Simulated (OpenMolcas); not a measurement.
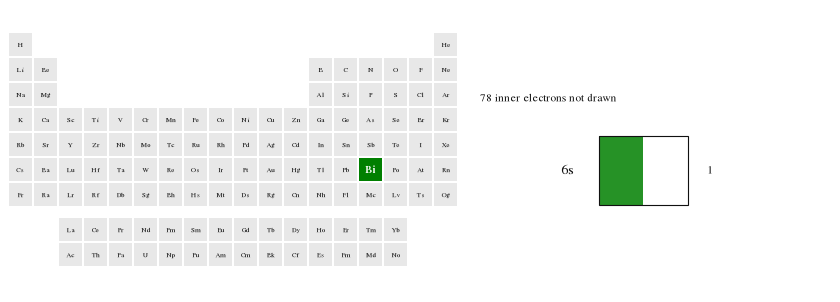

Fig. 1: Left, the place of bismuth in the periodic table; right, the outer shells of the leading configuration of the lowest level: a box for each of the 2l + 1 orbitals, shaded by the share of the shell that is filled, with the electron count at the right.

**Bi⁴⁺: multiconfigurational calculation**

- system: Bi⁴⁺.
- method: state-averaged CASSCF, active space 1 electron in the shells 6s 6p, basis ANO-R1, X2C scalar Hamiltonian, spin-orbit coupling by RASSI with atomic mean-field integrals (OpenMolcas)

**Input**
```
&GATEWAY
Coord
1

Bi 0.0 0.0 0.0
Basis=ANO-R1
Group=XYZ
NoMove
AngMom=0.0 0.0 0.0
AMFI
&SEWARD
&RASSCF
FileOrb=start.orb
Symmetry=1
Spin=2
nActEl=1 0 0
Inactive=20 19
Ras2=1 3
CIRoot=1 1 1
SDav=1
CIMx=300
Iter=120 100
PrWF=0.3
OrbListing=Nothing
MaxOrb=0
Atom
>>> COPY $Project.JobIph JOB001
&RASSCF
FileOrb=start.orb
Symmetry=2
Spin=2
nActEl=1 0 0
Inactive=20 19
Ras2=1 3
CIRoot=3 3 1
SDav=3
CIMx=300
Iter=120 100
PrWF=0.3
OrbListing=Nothing
MaxOrb=0
Atom
>>> COPY $Project.JobIph JOB002
&RASSI
NrOfJobIphs=2 1 3
1
1 2 3
IphNames
JOB001
JOB002
EJob
SpinOrbit
DIPRint=1.0
SOCoupling=1000.0
Subsets=2
MEES
Property=10
'ANGMOM' 1 'ANGMOM' 2 'ANGMOM' 3 'MLTPL  1' 1 'MLTPL  1' 2 'MLTPL  1' 3
'AMFI' 1 'AMFI' 2 'AMFI' 3 'MLTPL  2' 6
SOProperty=3
'ANGMOM' 1 'ANGMOM' 2 'ANGMOM' 3
```

The file start.orb holds starting orbitals from an earlier step. A driver script formed the levels outside the program, from RASSI's spin-orbit matrix and the active-space energies, averaged over the components of each term or state.

Command:
```bash
OMP_NUM_THREADS=1 MOLCAS_MEM=2252 MOLCAS_PROJECT=a pymolcas a.inp > a.log  # once for each step of the input, in one work folder
```

**The program's output (extracts)**
```
--- SEWARD ---
Basis set label: BI.ANO-R...7S6P4D2F.

      Electronic valence basis set:
      ------------------
      Associated Effective Charge  83.000000 au
      Associated Actual Charge     83.000000 au
      Nuclear Model: Finite nucleus - Gaussian distribution
        Gaussian exponent, Xi/bohr**(-2):  1.37294E+08

      Shell  nPrim  nBasis  Cartesian Spherical Contaminant
         s      25       7        X
         p      22       6        X
         d      14       4                 X
         f       9       2                 X
                  Relativistic X2C integrals
                  Atomic mean-field integrals
--- RASSCF ---
Wave function specifications:
      -----------------------------

      Number of closed shell electrons          78
      Number of electrons in active shells       1
      Max number of holes in RAS1 space          0
      Max nr of electrons in RAS3 space          0
      Number of inactive orbitals               39
      Number of active orbitals                  4
      Number of secondary orbitals              16
      Spin quantum number                      0.5
      State symmetry                             1
Orbital specifications:
      -----------------------

      Symmetry species                           1   2
                                                ag  au
      Frozen orbitals                            0   0
      Inactive orbitals                         20  19
      Active orbitals                            1   3
      RAS1 orbitals                              0   0
      RAS2 orbitals                              1   3
      RAS3 orbitals                              0   0
      Secondary orbitals                         6  10
      Deleted orbitals                           0   0
      Number of basis functions                 27  32
      Number of CSFs                             1
      Number of root(s) required                 1
      Iter CI   SX   CI       RASSCF       Energy    max ROT     max BLB   max BLB  Level Ln srch  Step   QN
          iter iter root      energy       change     param      element    value   shift minimum  type update
 Nr of preliminary CI iterations:   1
 ###############################################################################
 ###############################################################################
 ###                                                                         ###
 ###                                                                         ###
 ###    WARNING: Problems in orbital optimization.                           ###
 ###                                                                         ###
 ###                                                                         ###
 ###############################################################################
 ###############################################################################
  Warning: In symmetry  2, orbital p=  20 has diagonal density matrix element D(p,p) close to zero. D(p,p)=  0.000000E+00
  Warning: In symmetry  2, orbital p=  21 has diagonal density matrix element D(p,p) close to zero. D(p,p)=  0.000000E+00
        ...
  Warning: In symmetry  2, orbital p=  20 has diagonal density matrix element D(p,p) close to zero. D(p,p)=  0.000000E+00
  Warning: In symmetry  2, orbital p=  21 has diagonal density matrix element D(p,p) close to zero. D(p,p)=  0.000000E+00
  Warning: In symmetry  2, orbital p=  22 has diagonal density matrix element D(p,p) close to zero. D(p,p)=  0.000000E+00
        4   1    1    1  -526.17705958   -7.28E-12   0.00E+00   21  22 1  1.58E-08   0.50   0.00    SX    NO
      Convergence after  4 iterations
        5   1    1    1  -526.17705958    2.18E-11   0.00E+00   21  22 1  1.58E-08   0.50   0.00    SX    NO
      Natural orbitals and occupation numbers for root  1
      sym 1:   1.000000
      sym 2:   0.000000   0.000000   0.000000
::    RASSCF root number  1 Total energy: -21526.17705958
--- RASSCF ---
Wave function specifications:
      -----------------------------

      Number of closed shell electrons          78
      Number of electrons in active shells       1
      Max number of holes in RAS1 space          0
      Max nr of electrons in RAS3 space          0
      Number of inactive orbitals               39
      Number of active orbitals                  4
      Number of secondary orbitals              16
      Spin quantum number                      0.5
      State symmetry                             2
Orbital specifications:
      -----------------------

      Symmetry species                           1   2
                                                ag  au
      Frozen orbitals                            0   0
      Inactive orbitals                         20  19
      Active orbitals                            1   3
      RAS1 orbitals                              0   0
      RAS2 orbitals                              1   3
      RAS3 orbitals                              0   0
      Secondary orbitals                         6  10
      Deleted orbitals                           0   0
      Number of basis functions                 27  32
      Number of CSFs                             3
      Number of root(s) required                 3
      Iter CI   SX   CI       RASSCF       Energy    max ROT     max BLB   max BLB  Level Ln srch  Step   QN
          iter iter root      energy       change     param      element    value   shift minimum  type update
 Nr of preliminary CI iterations:   1
 ###############################################################################
 ###############################################################################
 ###                                                                         ###
 ###                                                                         ###
 ###    WARNING: Problems in orbital optimization.                           ###
 ###                                                                         ###
 ###                                                                         ###
 ###############################################################################
 ###############################################################################
  Warning: In symmetry  1, orbital p=  21 has diagonal density matrix element D(p,p) close to zero. D(p,p)=  0.000000E+00
      Total energies have been shifted. Add               -21000.00 au
        ...
 ###############################################################################
 ###############################################################################
  Warning: In symmetry  1, orbital p=  21 has diagonal density matrix element D(p,p) close to zero. D(p,p)=  0.000000E+00
        4   1    1    0  -525.70710297   -2.91E-11   0.00E+00   15  21 1  4.95E-08   0.50   0.00    SX    NO
      Convergence after  4 iterations
        5   1    1    0  -525.70710297    2.91E-11   0.00E+00   15  21 1  4.95E-08   0.50   0.00    SX    NO
      Natural orbitals and occupation numbers for root  1
      sym 1:   0.000000
      sym 2:   1.000000   0.000000   0.000000
      Natural orbitals and occupation numbers for root  2
      sym 1:   0.000000
      sym 2:   0.000000   1.000000   0.000000
      Natural orbitals and occupation numbers for root  3
      sym 1:   0.000000
      sym 2:   0.000000   0.000000   1.000000
::    RASSCF root number  1 Total energy: -21525.70710297
::    RASSCF root number  2 Total energy: -21525.70710297
::    RASSCF root number  3 Total energy: -21525.70710297
--- RASSI ---
SPIN-FREE ENERGIES:
  (Shifted by EMIN (a.u.) =     -21526.1770595784)

 SF State       Relative EMIN(au)   Rel lowest level(eV)    D:o, cm**(-1)      L_eff

     1             0.0000000000        0.0000000000              0.0000         0.0
     2             0.4699566091       12.7881708090         103143.5535         1.0
     3             0.4699566091       12.7881708090         103143.5535         1.0
     4             0.4699566091       12.7881708090         103143.5535         1.0
     Dipole printing threshold changed to   1.00000000E+00

++ Dipole transition strengths (spin-free states):
   -----------------------------------------------
     for osc. strength at least  1.00000000E+00

  ( Max oscillator strength is only   0.49271332464717549      )
--
Eigenvalues of complex Hamiltonian:
   -----------------------------------
  (Shifted by EMIN (a.u.) =     -21526.1770595784)

 SO State       Relative EMIN(au)   Rel lowest level(eV)    D:o, cm**(-1)     J-value

     1             0.0000000000        0.0000000000              0.0000         0.4
     2             0.0000000000        0.0000000000              0.0000         0.4
     3             0.3874685833       10.5435572797          85039.5245         0.4
     4             0.3874685833       10.5435572797          85039.5245         0.4
     5             0.5112006220       13.9104775736         112195.5681         1.4
     6             0.5112006220       13.9104775736         112195.5681         1.4
     7             0.5112006220       13.9104775736         112195.5681         0.8
     8             0.5112006220       13.9104775736         112195.5681         0.8
Weights of the five most important spin-orbit-free states for each spin-orbit state.

 SO State  Total energy (au)           Spin-free states, spin, and weights
 -------------------------------------------------------------------------------------------------------
    1         0.000000       1 0.5  1.0000    4 0.5  0.0000    3 0.5  0.0000    2 0.5  0.0000
    2         0.000000       1 0.5  1.0000    4 0.5  0.0000    3 0.5  0.0000    2 0.5  0.0000
    3         0.387469       4 0.5  0.3333    3 0.5  0.3333    2 0.5  0.3333    1 0.5  0.0000
    4         0.387469       4 0.5  0.3333    3 0.5  0.3333    2 0.5  0.3333    1 0.5  0.0000
    5         0.511201       4 0.5  0.6667    3 0.5  0.1667    2 0.5  0.1667    1 0.5  0.0000
    6         0.511201       4 0.5  0.6667    3 0.5  0.1667    2 0.5  0.1667    1 0.5  0.0000
    7         0.511201       3 0.5  0.5000    2 0.5  0.5000    4 0.5  0.0000    1 0.5  0.0000
    8         0.511201       3 0.5  0.5000    2 0.5  0.5000    4 0.5  0.0000    1 0.5  0.0000
 -------------------------------------------------------------------------------------------------------
```

**Spin-orbit levels, grouped by J and assigned**

```tsv
Configuration	Level	E (cm⁻¹)	LS purity (%)	Landé g
6s	²S₁/₂	0	100	2.002
6p	²P°₁/₂	85,040	100	0.666
6p	²P°₃/₂	112,200	100	1.334
```

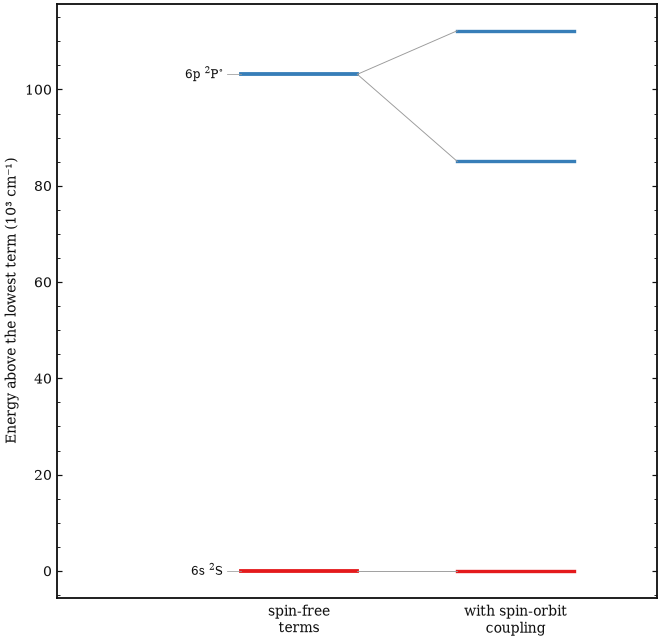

Fig. 2: Terms of Bi V (Bi⁴⁺) without and with spin-orbit coupling; the J values are left off. 6s ²S (at 0) gives the one level J = 1/2; 6p ²P° (at 103,000 cm⁻¹) splits over 27,200 cm⁻¹ into J = 1/2, 3/2 from the bottom up (normal). The ground level lies 0 below the lowest term.

**Key numbers**

- outcome: converged
- lowest level: 6s ²S₁/₂
- first excited level: 6p ²P°₁/₂, 85,040 cm⁻¹ (measured: 87,754)
- energy of the lowest spin-free term: −21526.17706 hartree
- energy of the lowest spin-orbit level: −21526.17706 hartree
- largest spread among components of a term: 0.0 cm⁻¹
- hardware: 1 thread of Intel Xeon (Granite Rapids), 64 GiB of memory available, shared host
- wall time: 4.2 s

**Notes**

Limits: small basis contracted for the neutral atom, rough for a high charge; spin-orbit splittings of 6p ions too small.
